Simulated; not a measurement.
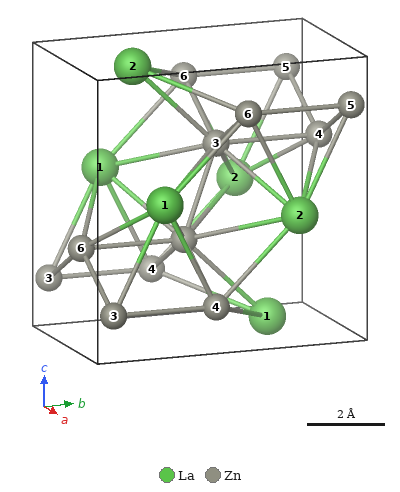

*The structure (ball-and-stick view of the cell 2 times as large as that of the calculation, set on its symmetry axes, seen slightly off an axis; atoms are numbered from 1 in the order of the input). An atom can appear more than once, as a periodic image.*

Near neighbours in the periodic cell (some may lie outside the picture): La has 12 Zn at 3.16 to 3.45 Å; Zn has 6 La at 3.16 to 3.45 Å and 4 Zn at 2.67 to 2.88 Å.

## Single-point calculation of LaZn2

- system: LaZn2 (Imma, 6 atoms in the cell)
- method: DFT, PBE, plane waves, PAW, Ueff = 4 eV on La f, no spin polarisation

The structure derives from an entry of the Crystallography Open Database. Figures and captions count atoms from 1; the log counts them from 0 in places.

Input:
```yaml
crystal:
  lattice:
    - [-2.3452885414, 3.7853951695, 3.8141998259]
    - [2.3452885414, -3.7853951695, 3.8141998259]
    - [2.3452885414, 3.7853951695, -3.8141998259]
  atoms:
    - { symbol: La, position: [0.7887231313, 0.5387231313, 0.25] }
    - { symbol: La, position: [0.2112768687, 0.4612768687, 0.75] }
    - { symbol: Zn, position: [0.224180414, 0.1645904577, 0.0595899563] }
    - { symbol: Zn, position: [0.6050005014, 0.1645904577, 0.4404100437] }
    - { symbol: Zn, position: [0.775819586, 0.8354095423, 0.9404100437] }
    - { symbol: Zn, position: [0.3949994986, 0.8354095423, 0.5595899563] }
basis:
  ecutwfc: 420
kpoints:
  mp_grid: { grid: [8, 8, 8] }
hamiltonian:
  xc: pbe
  hubbard: { sites: [{ species: La, l: f, u_eff: 4.0 }], double_counting: amf }
scf:
  occupations: { method: gaussian, width: 0.05 }
output:
  forces: true
  eigenvalues: true
  stress: true
```

Launched with:
```bash
dft run input.yaml --threads 8 --pin off --max-ram 14336MiB --backend cpu --events-out ev --progress --plain --runs-dir out
```

What the program printed:
```
La: projections on atomic orbitals take those of the free atom [Kr 4d10] 4f0 5s2 5p6 5d1 6s2, of charge +0.00 (hamiltonian.pseudopotentials.projection_atoms); the dataset's partial waves leave at most 1.9e-5 of an orbital's norm unspanned inside its sphere
Zn: projections on atomic orbitals take those of the free atom [Ar] 3d10 4s2, of charge +0.00 (hamiltonian.pseudopotentials.projection_atoms); the dataset's partial waves leave at most 6.8e-7 of an orbital's norm unspanned inside its sphere
Engine: dft, x86_64-unknown-linux-gnu
Pseudopotentials: kind: paw
Pseudopotential: La, paw, valence charge 11, recommended cutoff 420 eV (normal), La.paw
Pseudopotential: Zn, paw, valence charge 12, recommended cutoff 420 eV (normal), Zn.paw
Functional definition: PBE
  parameter kappa = 0.804
  parameter beta = 0.06672455060314922
  exchange = pbe_x(kappa = kappa, mu = beta*pi^2/3)
  correlation = pbe_c(beta = beta)
Crystal: 6 atoms, lattice volume = 135.447 Å³
Basis set: ecut = 420 eV, 2639 PW (Γ), exchange–correlation on 80×80×80 points (8 copies of the dense FFT grid, shifted against one another)
Bands: 42, of which v1, the nominal top of the filled ones, is band 35 counted from 1 (34 counted from 0)
Symmetry: 8 space group operations
Space group: Imma (ITA 74), of the structure as read, at distance tolerance 5.1e-5 Å
k-points: 95 of 512
Non-local potential: La, projectors of the file, l = 0: 3, l = 1: 2, l = 2: 2, l = 3: 3
Non-local potential: Zn, projectors of the file, l = 0: 2, l = 1: 2, l = 2: 3, l = 3: 1
PAW form: soft (Blöchl's): semilocal exchange-correlation on the pseudo side does not see the compensation charge
PAW one-centre angular grid: La, 590 points (default); XC on 64 Gauss nodes
PAW one-centre angular grid: Zn, 590 points (default); XC on 64 Gauss nodes
Initial density: superposition of atomic densities (chi_scale 0.1, normalization cell, long waves of neutral atoms under a Hubbard term (reshape's long-wave potential 0.00 eV rms, cloud 3.29 Å wide))
Initial wavefunctions: pseudopotential atomic-orbital guess
Functional: x = pbe(κ = 0.804, μ = 0.2195149727645171), c = pbe(β = 0.06672455060314922)
SCF iter   1: F=—  HF=-25782.054419 eV  |F-HF|=—  |Δ(HF+E_count)|=         —  Δρ=9.96e-2  dr2=1.50e1  ethr=3.10e-3  ⟨swp⟩=10.7  Hψ=22667  notcnv=0
preconditioner: auto → Kerker (q_TF=auto, 2.444 Å⁻¹)  [metal: Δε(μ)=0.006 eV  Ē_g=6.926 eV  σ=0.050 eV  W_gap=0.06  n_scr=36 (ndim 8)  ℏωp=25.9 eV  f_vac=0.000  D(μ)=5.09/eV (n_scr^D=40)]
SCF iter   2: F=—  HF=-25779.646862 eV  |F-HF|=—  |Δ(HF+E_count)|=    2.41e0  Δρ=3.77e-2  dr2=8.97e-1  ethr=3.10e-3  ⟨swp⟩=5.5  Hψ=11071  notcnv=0  defer=181
SCF iter   3: F=—  HF=-25778.762030 eV  |F-HF|=—  |Δ(HF+E_count)|=   8.85e-1  Δρ=1.76e-2  dr2=8.16e-1  ethr=1.28e-3  ⟨swp⟩=3.5  Hψ=8083  notcnv=0  defer=193
SCF iter   4: F=—  HF=-25778.553978 eV  |F-HF|=—  |Δ(HF+E_count)|=   2.08e-1  Δρ=6.95e-3  dr2=1.13e-1  ethr=1.17e-3  ⟨swp⟩=3.5  Hψ=7981  notcnv=0  defer=194
SCF iter   5: F=—  HF=-25778.542211 eV  |F-HF|=—  |Δ(HF+E_count)|=   1.18e-2  Δρ=2.26e-3  dr2=3.39e-3  ethr=1.62e-4  ⟨swp⟩=3.7  Hψ=7348  notcnv=0  defer=194
SCF iter   6: F=—  HF=-25778.542334 eV  |F-HF|=—  |Δ(HF+E_count)|=   1.23e-4  Δρ=6.20e-4  dr2=4.93e-4  ethr=4.85e-6  ⟨swp⟩=2.5  Hψ=7615  notcnv=0  defer=197
SCF iter   7: F=—  HF=-25778.542283 eV  |F-HF|=—  |Δ(HF+E_count)|=   5.07e-5  Δρ=1.29e-4  dr2=3.35e-5  ethr=7.05e-7  ⟨swp⟩=2.1  Hψ=6678  notcnv=0  defer=197
SCF iter   8: F=—  HF=-25778.542280 eV  |F-HF|=—  |Δ(HF+E_count)|=   3.09e-6  Δρ=1.96e-5  dr2=1.30e-6  ethr=4.79e-8  ⟨swp⟩=2.0  Hψ=6885  notcnv=0  defer=197
SCF iter   9: F=—  HF=-25778.542280 eV  |F-HF|=—  |Δ(HF+E_count)|=   6.10e-8  Δρ=9.96e-6  dr2=1.67e-7  ethr=1.85e-9  ⟨swp⟩=2.0  Hψ=6946  notcnv=0  defer=197
SCF iter  10: F=-25778.542280 eV  HF=-25778.542280 eV  |F-HF|=1.03e-9  |Δ(HF+E_count)|=   3.28e-8  Δρ=1.38e-6  dr2=2.42e-9  ethr=1.43e-10  ⟨swp⟩=18.2  Hψ=22223  notcnv=0
SCF 1 converged in 10 iterations: F = -25778.542280 eV  dr2 = 2.42e-9
  greatest PAW one-centre occupation: 0.980 electrons in one spin orbital (limit 2), on the Zn atom at site 4 (counted from 0), in its partial waves of l = 2
```

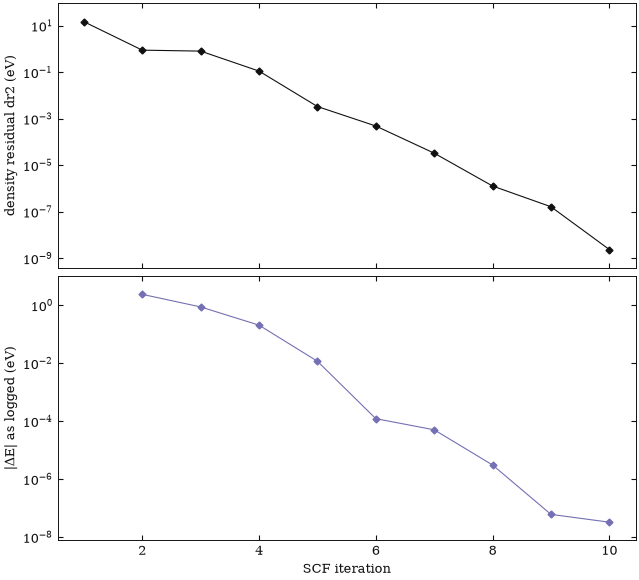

*Convergence of the self-consistent field: density residual dr2 and size of the energy change against the SCF iteration.*

The residual falls at every step.

```
SCF converged after 10 iterations
Free energy (F): -25778.542280 eV
Harris-Foulkes:  -25778.542280 eV  (|F-HF|=1.03e-9)
Internal energy: -25778.536440 eV  (E = F + TS)
E sigma→0 (E₀):  -25778.539360 eV
Entropy (-TS):   -0.005841 eV (-0.973 meV/atom)
Fermi energy:    10.701880 eV
--- Per-component energies (eV) ---
  E_band       = 108.486722
  E_kinetic    = 908.199332
  E_local      = -7743.490572  (includes V_loc(G=0)·N_el)
  E_nonlocal   = 2625.337195
  E_hartree    = 3253.527770
  E_xc         = -830.422615
  E_vxc        = -506.479829  (∫ρ·V_xc dr)
  E_hubbard    = -0.000851  (on-site DFT+U / exact-exchange correction)
  E_vhub       = -0.001701  (the Hubbard potential's part of the band-sum identity)
  E_paw        = -18124.890316  (= ΣΔE_a)
  E_vpaw       = -1682.128190  (= ΣTr[D̂ρ^β])
  E_aug_tail   = -0.001456  (compensation charges beyond the density's cutoff)
  E_ewald      = -5866.794925
  E_smearing   = -0.005841  (= −TS)
  E_closure    = 0.000000  (closes the sum)
  Σ components = -25778.542280   (vs F -25778.542280, Δ=0.00e0)
DFT+U double counting: amf (around mean field; hamiltonian.hubbard.double_counting)
--- Forces (eV/Å), atoms counted from 1 ---
  atom   1  La     0.00000000     0.00000000    -0.00411948
  atom   2  La     0.00000000     0.00000000     0.00411948
  atom   3  Zn     0.00000000     0.00201754     0.00221110
  atom   4  Zn     0.00000000    -0.00201754     0.00221110
  atom   5  Zn     0.00000000    -0.00201754    -0.00221110
  atom   6  Zn     0.00000000     0.00201754    -0.00221110
  max |Σ_I F_I| component: 1.73e-18 eV/Å
--- Stress (GPa, compression-positive) ---
        0.008694       0.000000       0.000000
        0.000000       0.020750       0.000000
        0.000000       0.000000       0.015775
  P = ⅓ Tr σ = 0.0151 GPa (0.151 kbar)
--- Band table (eV; the first three rows and the last of 95) ---
  k-point 0: bands = ["-22.0119", "-21.9251", "-6.0125", "-5.9219", "-5.6852", "-5.6641", "-5.6338", "-5.4376", "3.3221", "3.4982", "3.5501", "3.5696", "3.5839", "3.5865", "3.5873", "3.6306", "3.6864", "3.7429", "3.7741", "3.8053", "3.8230", "3.8571", "3.8755", "3.9200", "3.9421", "3.9911", "4.0935", "4.1166", "4.1529", "6.3911", "8.5107", "9.1626", "9.4611", "9.7012", "9.8469", "10.2597", "11.3834", "11.7002", "12.4761", "12.4995", "12.5139", "12.5160"]
  k-point 1: bands = ["-22.0079", "-21.9277", "-5.9917", "-5.9191", "-5.7287", "-5.6530", "-5.6423", "-5.4608", "3.3970", "3.4747", "3.5351", "3.5665", "3.5770", "3.5983", "3.6221", "3.6723", "3.6745", "3.7500", "3.7800", "3.7883", "3.8257", "3.9012", "3.9159", "3.9291", "3.9423", "3.9879", "4.0922", "4.1430", "4.1451", "6.4620", "7.7785", "9.0252", "9.6598", "9.9780", "10.2617", "10.3143", "11.5357", "11.7888", "12.3510", "12.3657", "12.5232", "12.5269"]
  k-point 2: bands = ["-21.9968", "-21.9356", "-5.9354", "-5.9132", "-5.7897", "-5.6935", "-5.6367", "-5.5221", "3.4469", "3.4500", "3.5174", "3.5441", "3.5669", "3.5759", "3.5979", "3.6676", "3.7003", "3.7514", "3.7910", "3.8129", "3.8954", "3.9379", "3.9598", "3.9887", "3.9897", "4.0452", "4.1225", "4.1946", "4.3247", "6.6964", "7.0060", "8.5197", "10.0722", "10.1801", "10.3907", "10.6826", "11.2837", "11.9456", "12.0542", "12.3445", "12.5074", "12.5437"]
  k-point 94: bands = ["-21.9765", "-21.9588", "-6.1176", "-6.0324", "-5.7663", "-5.6039", "-5.5515", "-5.3820", "3.4391", "3.4721", "3.4925", "3.5589", "3.5622", "3.5944", "3.6282", "3.6628", "3.6670", "3.6695", "3.7373", "3.8137", "3.8751", "3.9231", "3.9265", "3.9653", "4.0136", "4.0605", "4.0918", "4.1133", "5.7169", "6.2341", "6.2741", "8.3779", "10.2736", "10.4534", "11.5699", "11.5932", "11.7943", "11.9970", "12.0654", "12.0841", "12.1326", "12.3317"]
Occupation matrices written to [file]
```

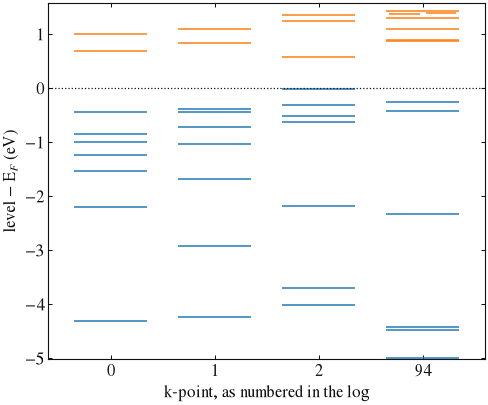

*Kohn–Sham levels near the Fermi level (dotted) at the few k-points that the log prints; levels within 0.02 eV of each other stand side by side.*

The system is metallic on the full mesh.

Summary:

| quantity | value |
| --- | --- |
| outcome | converged |
| space group (tolerance 0.01 Å) | Imma (74) |
| electrons treated | 70 |
| free energy | −25778.5423 eV |
| Fermi energy | 10.702 eV |
| gap on the k-point mesh | none (metallic) |
| pressure | 0.02 GPa |
| largest force (length of the vector) | 0.004 eV/Å |
| hardware | 8 threads of Intel Xeon (Granite Rapids), 32 GiB of memory available, shared host |
| wall time | 5.9 s (CPU time 41 s) |
| peak memory | 1.3 GiB |

Settings chosen away from the usual ones: hamiltonian.hubbard set to {"sites": [{"species": "La", "l": "f", "u_eff": 4.0}], "double_counting": "amf"}.
